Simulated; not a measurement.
The electronic bands computed for Ti2CBr2 (model structure).

Computed with an electronic-structure code: DFT, PBE, plane-wave PAW, default files, scalar-relativistic, ground state. Settings: cutoff 420 eV, 9×9×1 k-mesh, Fermi-Dirac occupations, smearing width 0.05 eV, k spacing 0.25 Å⁻¹, paw, geometry relaxed.

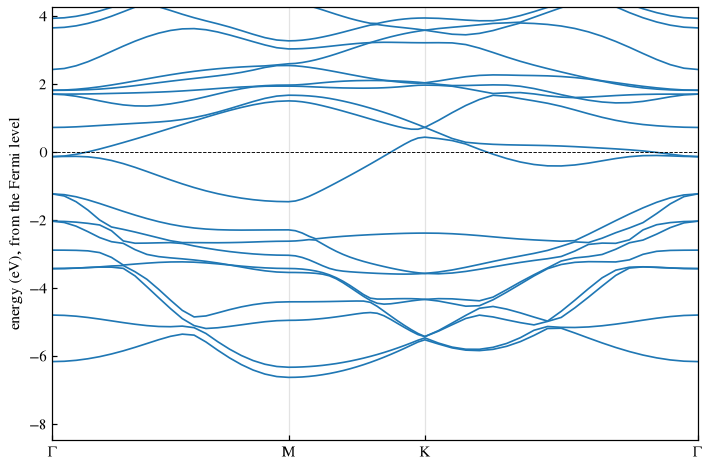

Electronic bands along the path.

Read off the main features.

Of the bands kept, 2 cross the Fermi level on this path. An even count of 42 valence electrons could fill 21 bands, but bands overlap in energy here, so the system is a metal.

Run time: 2.8 s on 4 threads of Intel Xeon Platinum 8375C at 2.90GHz (Ice Lake), shared host (SCF and bands, PBE, Ti2CBr2, 5 atoms, k-mesh 9×9×1, cutoff 420 eV).

[Hosts, paths, dates, database ids (printed as entryN), source tags and the programs' standing remarks are cut or masked in the printed files.]
